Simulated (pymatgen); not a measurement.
# VBiO₄: powder lines when the lattice is scaled

Clinobisvanite (VBiO₄) in the monoclinic space group C2/c, with a = 7.247 Å, b = 11.697 Å, c = 5.090 Å and β = 134.2°. Kinematic patterns for Mo Kα radiation (0.7107 Å), computed for this cell and for copies with all axes scaled by +1.0 % and +2.0 %.

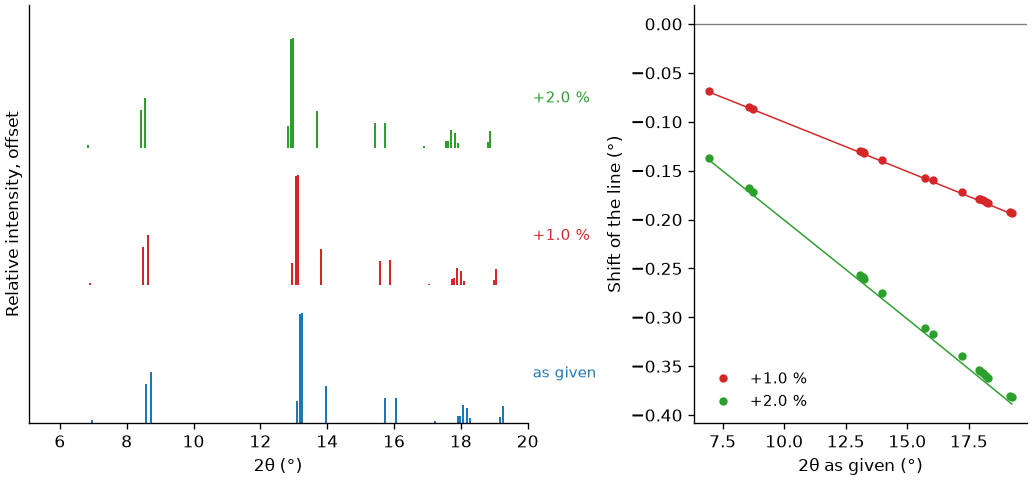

When every axis grows by 2.0 %, (020) at 6.97° moves by −0.14° and (151̄) at 19.25° by −0.38°. Differentiating Bragg's law gives Δ(2θ) = −2 tan θ · Δd/d (the curves on the right), so the same strain shifts lines at high angles most. That's why lattice constants are best taken from them.

Wall times of the underlying runs (pymatgen, X-ray powder pattern, VBiO4): 2 runs, 1.4 s each, on 1 thread of Arm Neoverse V1, shared host.
